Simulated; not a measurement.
# Ti: phonon dispersion

Ti in the cubic space group Fm3̄m; a = 4.006 Å. Frequencies computed with LDA by density-functional perturbation theory on 4 × 4 × 4 wavevectors (a plane-wave cutoff of 1034 eV and 16 × 16 × 16 k-points). The density of states is smoothed a little.

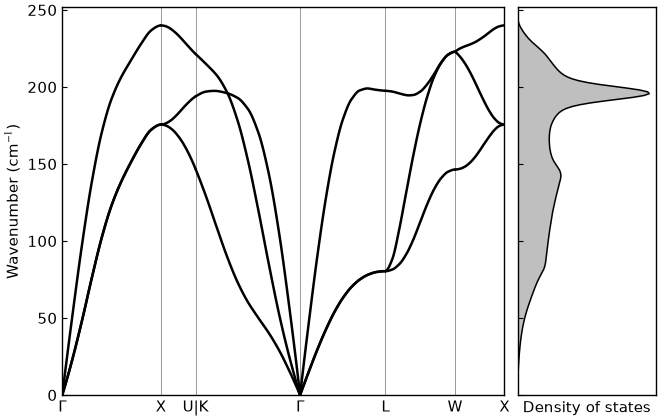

The highest frequency on these lines is 240 cm⁻¹, at X. At 300 K the thermal energy kT corresponds to 209 cm⁻¹; the harmonic heat capacity then reaches 95 % of the classical 3R per mole of atoms. The zero-point energy comes to 28.9 meV per atom.

```
point  frequencies (cm⁻¹)
    Γ            0.0 (3×)
    X       176 (2×), 240
 U, K       147, 194, 221
    L      80.4 (2×), 198
    W       146, 223 (2×)
```

This is not the usual form of Ti, which has the space group P6₃/mmc.

The run (DFPT phonons, LDA, Ti, 1 atom, k-mesh 16×16×16, cutoff 1034 eV, q-mesh 4×4×4) took 63 s on 8 threads of Arm Neoverse V2, shared host.
